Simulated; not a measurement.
# SrO (Fm-3m): lattice thermal conductivity

Aim: the lattice thermal conductivity of SrO against temperature, and which phonons carry it.

Experimental results on record:
- thermal conductivity 12 W/m/K near room temperature (given in “Combining the AFLOW GIBBS and Elastic Libraries to efficiently and robustly screen thermo-mechanical properties of solids”, 2017, arXiv:1611.05714)
- thermal conductivity 12 W/m/K near room temperature (given in “Predicting the lattice thermal conductivity of solids by solving the Boltzmann transport equation: AFLOW - AAPL an automated, accurate and efficient framework”, 2017, arXiv:1611.05481)

Calculated with an electronic-structure code; DFT r2SCAN, scalar-relativistic, plane waves, PAW; PAW set soft_1.

The database entry behind the starting cell differs from later determinations by our own check (about 0.5 % short), so it need not match the best structure at ambient conditions.

### 1. The starting structure

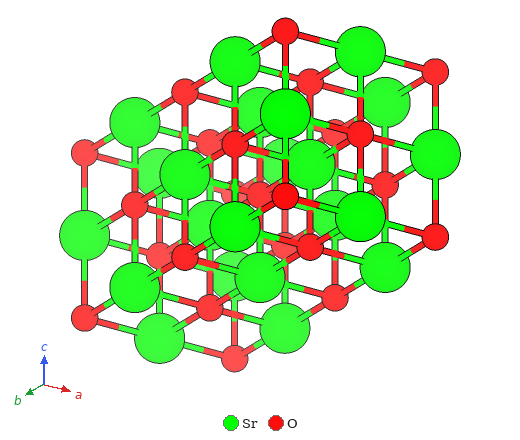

Start, viewed from a free direction; strontium green, oxygen red. 1×2×1 cells are drawn. This picture shows the conventional cell, with its axes. Some periodic images of atoms are drawn too.

### 2. A first coarse run

A cheap single point shows whether the cell is a metal or an insulator and how far it is from rest; that sets the k-mesh and the occupations of what follows.

File input.yaml:

```yaml
crystal:
  lattice:
    - [0.0, 2.5663, 2.5663]
    - [2.5663, 0.0, 2.5663]
    - [2.5663, 2.5663, 0.0]
  atoms:
    - { symbol: Sr, position: [0.5, 0.5, 0.5] }
    - { symbol: O, position: [0.0, 0.0, 0.0] }
kpoints:
  mp_grid: { grid: [6, 6, 6] }
hamiltonian:
  xc: r2scan
  pseudopotentials: { kind: paw, paw: { folder: soft_1 } }
scf:
  occupations: { method: gaussian, width: 0.1 }
  lower_state_search: "off"
output:
  forces: true
  stress: true
  eigenvalues: true
```

On the command line:

```
> dft run input.yaml --threads 18 --pin off --max-ram 92160MiB --backend cuda --events-out ev --progress --plain --runs-dir out --max-vram 78GiB
```

Numbers of over 12 decimals in the logs are rounded to 6 here.

Log:

```text
Engine: dft, aarch64-unknown-linux-gnu
Pseudopotentials: kind: paw
Pseudopotential: Sr, paw, valence charge 10, recommended cutoff 500 eV (meta_gga), soft_1/Sr.paw
Pseudopotential: O, paw, valence charge 6, recommended cutoff 500 eV (meta_gga), soft_1/O.paw
Functional definition: r2SCAN
  parameter k0 = 0.174
  parameter k1 = 0.065
  parameter a1 = 4.9479
  exchange = r2scan_x(k0 = k0, k1 = k1, a1 = a1)
  correlation = r2scan_c
device memory: the entry about to start is reckoned to put 0.7 GiB on a device that reports 157.4 GiB free (of which the cap on the GPU budget leaves the run 78.0 GiB)
GPU FFT provider: cuFFT
GPU libraries: cuBLAS 13.8.1, cuFFT 12.4.0, cuSOLVER 12.3.2
GPU matrix products: emulated (plane waves: as basis.precision tells), large ones in fixed point in workspaces of 1.00 GiB
Crystal: 2 atoms, lattice volume = 33.803 Å³
Basis set: ecut = 500 eV, 869 PW (Γ), exchange–correlation on 108×108×108 points (64 copies of the dense FFT grid, shifted against one another)
Bands: 12, of which v1, the nominal top of the filled ones, is band 8 counted from 1 (7 counted from 0)
Symmetry: 48 space group operations
Space group: Fm-3m (ITA 225), of the structure as read, at distance tolerance 3.2e-5 Å
k-points: 16 of 216
Non-local potential: Sr, projectors of the file, l = 0: 3, l = 1: 2, l = 2: 2
Non-local potential: O, projectors of the file, l = 0: 2, l = 1: 2, l = 2: 1
PAW form: soft (Blöchl's): semilocal exchange-correlation on the pseudo side does not see the compensation charge
PAW frozen core: Sr, regenerated for the run's functional (the file was generated under x = pbe(κ = 0.804, μ = 0.219515), c = pbe(β = 0.066725))
PAW frozen core: O, regenerated for the run's functional (the file was generated under x = pbe(κ = 0.804, μ = 0.219515), c = pbe(β = 0.066725))
PAW one-centre angular grid: Sr, 302 points (default); XC on 160 Gauss nodes
PAW one-centre angular grid: O, 302 points (default); XC on 160 Gauss nodes
Initial density: superposition of atomic densities (chi_scale 0.1, normalization cell, long waves kept (reshape's long-wave potential 0.00 eV rms))
Initial wavefunctions: pseudopotential atomic-orbital guess
GPU buffer pool allocated for 19683 grid points (all kernels)
GPU transforms: local potential: pruned to the plane-wave sphere, on 25×27×27; band sums: pruned to the plane-wave sphere, on 27×27×27
Functional: x = r2scan, c = r2scan; τ floored in thin density (d = 2e-4 eV/Å³)
SCF iter   1: F=-4126.316397 eV  HF=-4127.058819 eV  |F-HF|=7.42e-1  |Δ(HF+E_count)|=         —  Δρ=7.40e-2  dr2=1.44e0  dr2_τ=6.87e-2  ethr=3.10e-3  ⟨swp⟩=8.2  Hψ=1605  notcnv=0
preconditioner: auto → none  [insulator: Δε(μ)=2.642 eV  Ē_g=16.975 eV  σ=0.100 eV  W_gap=1.00  n_scr=8 (ndim 8)  ℏωp=23.9 eV  f_vac=0.000  D(μ)=0.00/eV (n_scr^D=0)  ε∞_Penn≈3.0]
SCF iter   2: F=-4126.592915 eV  HF=-4127.211889 eV  |F-HF|=6.19e-1  |Δ(HF+E_count)|=   1.53e-1  Δρ=4.91e-2  dr2=9.24e-1  dr2_τ=1.04e-1  ethr=3.10e-3  ⟨swp⟩=2.9  Hψ=590  notcnv=0
SCF iter   3: F=-4127.063635 eV  HF=-4127.037275 eV  |F-HF|=2.64e-2  |Δ(HF+E_count)|=   1.75e-1  Δρ=1.63e-2  dr2=6.52e-2  dr2_τ=6.23e-3  ethr=3.10e-3  ⟨swp⟩=2.1  Hψ=368  notcnv=0
SCF iter   4: F=-4127.068587 eV  HF=-4127.068409 eV  |F-HF|=1.78e-4  |Δ(HF+E_count)|=   3.11e-2  Δρ=3.29e-3  dr2=2.35e-3  dr2_τ=9.87e-4  ethr=4.07e-4  ⟨swp⟩=3.0  Hψ=432  notcnv=0
SCF iter   5: F=-4127.069419 eV  HF=-4127.069397 eV  |F-HF|=2.15e-5  |Δ(HF+E_count)|=   9.88e-4  Δρ=4.31e-4  dr2=2.33e-5  dr2_τ=7.10e-6  ethr=1.47e-5  ⟨swp⟩=2.2  Hψ=321  notcnv=0
SCF iter   6: F=-4127.069396 eV  HF=-4127.069401 eV  |F-HF|=4.63e-6  |Δ(HF+E_count)|=   3.92e-6  Δρ=1.35e-4  dr2=5.48e-6  dr2_τ=4.13e-7  ethr=1.46e-7  ⟨swp⟩=3.0  Hψ=323  notcnv=0
SCF iter   7: F=-4127.069400 eV  HF=-4127.069400 eV  |F-HF|=6.24e-9  |Δ(HF+E_count)|=   1.20e-6  Δρ=9.62e-6  dr2=1.67e-8  dr2_τ=2.35e-9  ethr=6.25e-10  ⟨swp⟩=5.9  Hψ=1197  notcnv=0
SCF 1 converged in 7 iterations: F = -4127.069400 eV  dr2 = 1.67e-8
  greatest PAW one-centre occupation: 0.989 electrons in one spin orbital (limit 2), on the Sr atom at site 0 (counted from 0), in its partial waves of l = 0
SCF converged after 7 iterations
Free energy (F): -4127.069400 eV
Harris-Foulkes:  -4127.069400 eV  (|F-HF|=6.24e-9)
Internal energy: -4127.069400 eV  (E = F + TS)
E sigma→0 (E₀):  -4127.069400 eV
Fermi energy:    9.587480 eV
--- Per-component energies (eV) ---
  E_band       = -67.971924
  E_kinetic    = 406.187985
  E_local      = -879.255989  (includes V_loc(G=0)·N_el)
  E_nonlocal   = 284.365803
  E_hartree    = 234.557397
  E_xc         = -238.279449
  E_vxc        = -276.069221  (∫ρ·V_xc dr)
  E_paw        = -2876.350210  (= ΣΔE_a)
  E_vpaw       = -88.119296  (= ΣTr[D̂ρ^β])
  E_aug_tail   = 0.000261  (compensation charges beyond the density's cutoff)
  E_vtau       = 15.801160  (kinetic-family band-sum trace: ∫τ·v_τ [+ j·A + Jᵃ·Aᵃ] dr)
  E_ewald      = -1058.117221
  E_core_change = -0.177977  (= ΣΔE_core)
  E_smearing   = -0.000000  (= −TS)
  E_closure    = -0.000000  (closes the sum)
  Σ components = -4127.069400   (vs F -4127.069400, Δ=0.00e0)
--- Forces (eV/Å), atoms counted from 1 ---
  atom   1  Sr     0.00000000     0.00000000    -0.00000000
  atom   2  O      0.00000000     0.00000000    -0.00000000
  max |Σ_I F_I| component: 1.07e-24 eV/Å
--- Stress (GPa, compression-positive) ---
        1.564080      -0.000000       0.000000
       -0.000000       1.564080       0.000000
        0.000000       0.000000       1.564080
  P = ⅓ Tr σ = 1.5641 GPa (15.641 kbar)
--- Band table (eV; the first three rows and the last of 16) ---
  k-point 0: bands = [... 4 lower, -6.6387, 7.6915, 7.6915, 7.6915, 12.4001, 14.5436, 14.5436, 14.5436]
  k-point 1: bands = [... 4 lower, -6.2866, 7.0103, 7.3736, 7.3736, 13.5400, 14.3061, 15.0872, 15.0872]
  k-point 2: bands = [... 4 lower, -5.8329, 6.0046, 6.8226, 6.8226, 14.4758, 15.6857, 16.4172, 16.4172]
  k-point 15: bands = [... 4 lower, -6.3737, 6.8312, 7.2758, 7.3918, 12.8812, 15.9059, 16.9649, 19.5461]
```

Wall time 0.85 s (1 × NVIDIA GB200 with 18 threads of Arm Neoverse V2, shared host); peak memory 1 GiB.

The column dr2 measures how far the density is from self-consistency, as an energy; F and HF (Harris–Foulkes) agree once it is small.

A gap read on the k-mesh alone can miss the band edges.

This step gave:

| Quantity | Value |
| --- | --- |
| pressure | 1.564 GPa |
| gap on the k-mesh | 3.792 eV |
| volume per atom | 16.90 Å³/atom |

The start is under 1.6 GPa at this level and looks like an insulator or semiconductor on this mesh.

### 3. Relaxation

The vibrations must be taken about the equilibrium of this functional, not about the starting cell, so the structure is relaxed.

input.yaml, the sections that differ from step 2:

```yaml
kpoints:
  mp_grid: { grid: [8, 8, 8] }
scf:
  occupations: { method: gaussian, width: 0.02 }
  lower_state_search: "off"
relax:
  adjacent_minimum: "off"
  f_tol: 0.005
  max_steps: 80
  cell: { stress_tol: 0.05 }
# crystal, hamiltonian, output: as in step 2
```

Log:

```text
[...]
Crystal: 2 atoms, lattice volume = 33.803 Å³
Basis set: ecut = 500 eV, 869 PW (Γ), exchange–correlation on 108×108×108 points (64 copies of the dense FFT grid, shifted against one another)
Bands: 12, of which v1, the nominal top of the filled ones, is band 8 counted from 1 (7 counted from 0)
Symmetry: 48 space group operations
[...]
k-points: 29 of 512
[...]
SCF iter   1: F=-4126.314374 eV  HF=-4127.058993 eV  |F-HF|=7.45e-1  |Δ(HF+E_count)|=         —  Δρ=7.41e-2  dr2=1.44e0  dr2_τ=6.90e-2  ethr=3.10e-3  ⟨swp⟩=10.0  Hψ=3095  notcnv=0
[...]
SCF iter   2: F=-4126.591384 eV  HF=-4127.212464 eV  |F-HF|=6.21e-1  |Δ(HF+E_count)|=   1.53e-1  Δρ=4.92e-2  dr2=9.26e-1  dr2_τ=1.04e-1  ethr=3.10e-3  ⟨swp⟩=2.9  Hψ=1063  notcnv=0
[...]
SCF iter   7: F=-4127.069471 eV  HF=-4127.069471 eV  |F-HF|=1.42e-9  |Δ(HF+E_count)|=   1.38e-6  Δρ=8.67e-6  dr2=8.98e-9  dr2_τ=1.93e-9  ethr=6.25e-10  ⟨swp⟩=5.7  Hψ=2133  notcnv=0
SCF 1 converged in 7 iterations: F = -4127.069471 eV  dr2 = 8.98e-9
[...]
relax step   1: F+E_penalty+E_count = -4127.06947099 eV  Δ(F+E_penalty+E_count) = +0.000e0 eV  max|allowed force component| = 1.439e-24 eV/Å  Δτ_max = 0.0000 Å  P = +1.563 GPa  Ω = 33.803 Å³  (7 SCF iters, dr2 threshold 1.00e-7 eV, accepted)
[...]
Crystal: 2 atoms, lattice volume = 34.908 Å³
Basis set: ecut = 500 eV, 893 PW (Γ), exchange–correlation on 108×108×108 points (64 copies of the dense FFT grid, shifted against one another)
[...]
iter 1 solved again at ethr=3.88e-6 eV; its pass at ethr=3.10e-3 eV (dr2=6.20e-4 eV) is discarded
[...]
SCF iter   2: F=-4127.069264 eV  HF=-4127.069321 eV  |F-HF|=5.72e-5  |Δ(HF+E_count)|=   1.34e-2  Δρ=6.53e-4  dr2=1.42e-4  dr2_τ=2.10e-5  ethr=3.54e-6  ⟨swp⟩=2.6  Hψ=832  notcnv=0
[...]
SCF iter   6: F=-4127.069302 eV  HF=-4127.069302 eV  |F-HF|=9.70e-10  |Δ(HF+E_count)|=   7.20e-8  Δρ=3.64e-6  dr2=1.76e-9  dr2_τ=4.35e-10  ethr=1.25e-9  ⟨swp⟩=6.1  Hψ=2044  notcnv=0
SCF 2 converged in 6 iterations: F = -4127.069302 eV  dr2 = 1.76e-9
relax step   2: F+E_penalty+E_count = -4127.06930235 eV  Δ(F+E_penalty+E_count) = +1.686e-4 eV  max|allowed force component| = 1.179e-25 eV/Å  Δτ_max = 0.0000 Å  P = -1.445 GPa  Ω = 34.908 Å³  energy of the carried Pulay correction = -2.715e-4 eV  (6 SCF iters, dr2 threshold 2.00e-7 eV, accepted)
[...]
Crystal: 2 atoms, lattice volume = 34.368 Å³
[...]
SCF iter   5: F=-4127.071973 eV  HF=-4127.071973 eV  |F-HF|=1.30e-8  |Δ(HF+E_count)|=   1.28e-7  Δρ=9.07e-6  dr2=1.65e-8  dr2_τ=7.35e-9  ethr=1.25e-9  ⟨swp⟩=6.1  Hψ=2069  notcnv=0
SCF 3 converged in 5 iterations: F = -4127.071973 eV  dr2 = 1.65e-8
relax step   3: F+E_penalty+E_count = -4127.07197334 eV  Δ(F+E_penalty+E_count) = -2.671e-3 eV  max|allowed force component| = 9.451e-26 eV/Å  Δτ_max = 0.0000 Å  P = -0.042 GPa  Ω = 34.368 Å³  energy of the carried Pulay correction = -1.400e-4 eV  (5 SCF iters, dr2 threshold 2.00e-7 eV, accepted)
[...]
SCF iter   1: F=-4127.072147 eV  HF=-4127.072146 eV  |F-HF|=4.30e-7  |Δ(HF+E_count)|=         —  Δρ=3.37e-5  dr2=4.83e-8  dr2_τ=1.18e-7  ethr=1.34e-7  ⟨swp⟩=4.1  Hψ=4348  notcnv=0
[...]
SCF iter   2: F=-4127.072099 eV  HF=-4127.072098 eV  |F-HF|=8.33e-8  |Δ(HF+E_count)|=   4.78e-5  Δρ=1.72e-5  dr2=1.12e-8  dr2_τ=1.72e-8  ethr=3.02e-10  ⟨swp⟩=3.2  Hψ=722  notcnv=0
[...]
SCF iter   5: F=-4127.072099 eV  HF=-4127.072099 eV  |F-HF|=1.09e-11  |Δ(HF+E_count)|=  1.66e-10  Δρ=2.18e-7  dr2=3.19e-12  dr2_τ=3.59e-12  ethr=1.00e-12  ⟨swp⟩=7.8  Hψ=2315  notcnv=0
SCF 4 converged in 5 iterations: F = -4127.072099 eV  dr2 = 3.19e-12
relax step   4: F+E_penalty+E_count = -4127.07209852 eV  Δ(F+E_penalty+E_count) = -1.252e-4 eV  max|allowed force component| = 1.111e-27 eV/Å  Δτ_max = 0.0000 Å  P = -0.045 GPa  Ω = 34.368 Å³  stress off target by 4.52e-2 GPa  SCF on the basis re-selected at this cell (its energy is not comparable with the rows above)  (5 SCF iters)
basis re-selected at this cell: Δ(F+E_penalty+E_count) = -1.252e-4 eV, ΔP = -0.003 GPa vs the last step (what re-selecting the basis moved, of the pressure what is left beyond the Pulay correction that the steps carried, after the strain that the cell walked since its last selection, with what the two solves' SCF thresholds leave and, on support functions, any second-order correction that the steps lacked; it is no m [...]
SCF converged after 5 iterations
Free energy (F): -4127.072099 eV
[...]
Internal energy: -4127.072099 eV  (E = F + TS)
E sigma→0 (E₀):  -4127.072099 eV
Fermi energy:    9.410371 eV
[...]
--- Stress (GPa, compression-positive) ---
       -0.045192      -0.000000      -0.000000
       -0.000000      -0.045192      -0.000000
       -0.000000      -0.000000      -0.045192
  P = ⅓ Tr σ = -0.0452 GPa (-0.452 kbar)
--- Band table (eV; the first three rows and the last of 29) ---
  k-point 0: bands = [... 4 lower, -6.8981, 7.5109, 7.5109, 7.5109, 12.0943, 14.3235, 14.3235, 14.3235]
  k-point 1: bands = [... 4 lower, -6.6743, 7.0924, 7.3264, 7.3264, 12.7742, 14.1486, 14.6288, 14.6288]
  k-point 2: bands = [... 4 lower, -6.2989, 6.3044, 6.9234, 6.9234, 14.0417, 14.3170, 15.4606, 15.4606]
  k-point 28: bands = [... 4 lower, -6.4641, 6.4323, 7.0984, 7.0984, 14.0642, 14.0642, 16.8155, 19.2320]
--- Relaxed structure (3 steps of the walk, 3 accepted, 1 SCFs on fresh bases) ---
  F+E_penalty+E_count = -4127.07209852 eV   max|allowed force component| = 1.111e-27 eV/Å   (the final SCF, on the basis selected at the relaxed cell)
  cell:  # Å, volume = 34.3684 Å³
    - [0, 2.580534, 2.580534]
    - [2.580534, 0, 2.580534]
    - [2.580534, 2.580534, 0]
  atoms:
    - { symbol: Sr, position: [0.5, 0.5, 0.5] }
    - { symbol: O, position: [0, 0, 0] }
```

The job ended after 2.6 s (1 × NVIDIA GB200 with 18 threads; peak memory 1.1 GiB; 5.1 s of CPU time).

Relaxation path:

```
step  energy less that of the first step (eV)  largest force component (eV/Å)  pressure (GPa)  volume (Å³)
   1                                   0.0000                          0.0000            1.56        33.80
   2                                   0.0002                          0.0000           -1.45        34.91
   3                                  -0.0025                          0.0000           -0.04        34.37
  4*                                  -0.0026                          0.0000           -0.05        34.37
```

Relaxation steps marked * repeat the geometry before them on a plane-wave basis chosen anew for their cell, so energy and pressure can jump there.

Forces are held to the 48 operations that the run works with; a distortion that breaks them can't arise in this run.

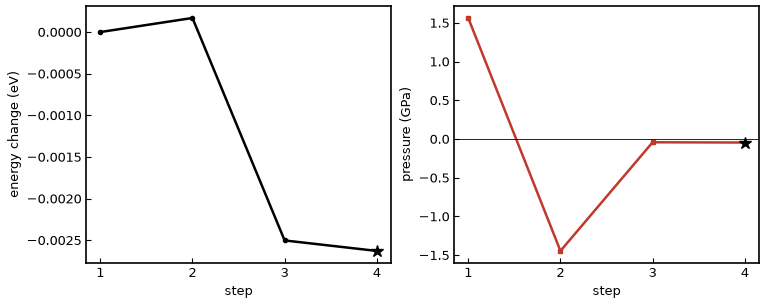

Energy and pressure along the relaxation. Stars mark steps on a basis chosen anew.

```
conventional cell, symmetrised  before  after  change
                         a (Å)   5.133  5.161  +0.6 %
                         b (Å)   5.133  5.161  +0.6 %
                         c (Å)   5.133  5.161  +0.6 %
              volume (Å³/atom)   16.90  17.18  +1.7 %
```

The relaxed structure:

```xyz
2
Lattice="0.0000 2.5805 2.5805 2.5805 0.0000 2.5805 2.5805 2.5805 0.0000" Properties=species:S:1:pos:R:3 pbc="T T T"
Sr    2.5805    2.5805    2.5805
O     0.0000    0.0000    0.0000
```

This step gave:

```yaml
pressure: -0.04519 GPa
gap_on_the_k_mesh: 3.799 eV
volume_per_atom: 17.18 Å³/atom
```

The relaxation ends with a pressure of -0.05 GPa.

### 4. Relaxing to small residual forces and stress

The thresholds are tightened for a last relaxation ahead of the phonons, and where mesh or smearing change with them the cell follows.

input.yaml, the sections that differ from step 3:

```yaml
crystal:
  lattice:
    - [0.0, 2.5805339751, 2.5805339751]
    - [2.5805339751, 0.0, 2.5805339751]
    - [2.5805339751, 2.5805339751, 0.0]
  atoms:
    - { symbol: Sr, position: [0.5, 0.5, 0.5] }
    - { symbol: O, position: [0.0, 0.0, 0.0] }
kpoints:
  mp_grid: { grid: [9, 9, 9] }
scf:
  occupations: { method: fixed }
  lower_state_search: "off"
relax:
  adjacent_minimum: "off"
  f_tol: 0.001
  max_steps: 60
  cell: { stress_tol: 0.01 }
# hamiltonian, output: as in step 3
```

Log:

```text
[...]
Crystal: 2 atoms, lattice volume = 34.368 Å³
Basis set: ecut = 500 eV, 893 PW (Γ), exchange–correlation on 108×108×108 points (64 copies of the dense FFT grid, shifted against one another)
Bands: 12, of which v1, the nominal top of the filled ones, is band 8 counted from 1 (7 counted from 0)
Symmetry: 48 space group operations
[...]
k-point 34: bands = [... 4 lower, -6.4580, 6.4241, 6.9992, 7.1244, 13.6169, 14.6458, 16.8751, 18.9717]
--- Relaxed structure (3 steps of the walk, 2 accepted, 1 SCFs on fresh bases) ---
[...]
cell:  # Å, volume = 34.3516 Å³
    - [0, 2.580115, 2.580115]
    - [2.580115, 0, 2.580115]
    - [2.580115, 2.580115, 0]
  atoms:
    - { symbol: Sr, position: [0.5, 0.5, 0.5] }
    - { symbol: O, position: [0, 0, 0] }
[key lines of the parts left out:]
SCF converged after 5 iterations
Free energy (F): -4127.072103 eV
Fermi energy:    7.516124 eV
P = ⅓ Tr σ = 0.0003 GPa (0.003 kbar)
```

Elapsed: 2.5 s, on 1 × NVIDIA GB200 with 18 threads; peak memory 1 GiB.

Little changed from the start: no atom moved by 0.005 Å and no cell edge by 0.1 %.

Numbers from this step:

| Quantity | Value |
| --- | --- |
| pressure | 2.98e-4 GPa |
| gap on the k-mesh | 3.857 eV |

The residual pressure is 3.0e-4 GPa, small enough for phonons.

### 5. An input with a fault

This input was changed on purpose, to see how the program answers.

File input.yaml:

```yaml
crystal:
  lattice:
    - [0.0, 2.5801148537, 2.5801148537]
    - [2.5801148537, 0.0, 2.5801148537]
    - [2.5801148537, 2.5801148537, 0.0]
  atoms:
    - { symbol: Sr, position: [0.5, 0.5, 0.5] }
    - { symbol: O, position: [0.0, 0.0, 0.0] }
kpoints:
  mp_grid: { grid: [8, 8, 8] }
hamiltonian:
  xc: r2scan
  pseudopotentials: { kind: paw, paw: { folder: soft_1 } }
scf:
  occupations: { method: fixed }
  lower_state_search: "off"
  max_iter: 100
output:
  eigenvalues: true
phonons:
  supercell: [2, 2, 2]
  dielectric: false
  third_order: { supercell: [2, 2, 2], pair_cutoff: 2.73 }
  lattice_thermal_conductivity:
    qmesh: [11, 11, 11]
    temperatures: [300]
    isotope_mass_variance:
      - { species: O, variance: -0.0001 }
      - { species: Sr, variance: -0.0001 }
```

Log:

```text
Error: 2 input errors — fix all and re-run
  1. invalid value for `phonons.lattice_thermal_conductivity.isotope_mass_variance[].variance`: must be finite and ≥ 0; got -0.0001
  2. invalid value for `phonons.lattice_thermal_conductivity.isotope_mass_variance[].variance`: must be finite and ≥ 0; got -0.0001
```

It took 0.03 s on 18 threads; peak memory 0.035 GiB.

The program refused the input before any cycle.

The program's message: “Error: 2 input errors — fix all and re-run
  1. invalid value for `phonons.lattice_thermal_conductivity.isotope_mass_variance[].variance`: must be finite and ≥ 0; got -0.0001
  2. invalid value for `p …”

The fault put into the input: a negative mass variance.

[end of part 1 of 3]

[Logs are printed without paths, hosts, clocks, repeated set-up lines and the standing remarks that a program may print on its own settings, such as how far it seeks lower states.]

[Hosts, paths, dates, database ids (printed as entryN), source tags and the programs' standing remarks are cut or masked in the printed files.]

[A step with changed settings may run another functional than the one named; its input shows which.]
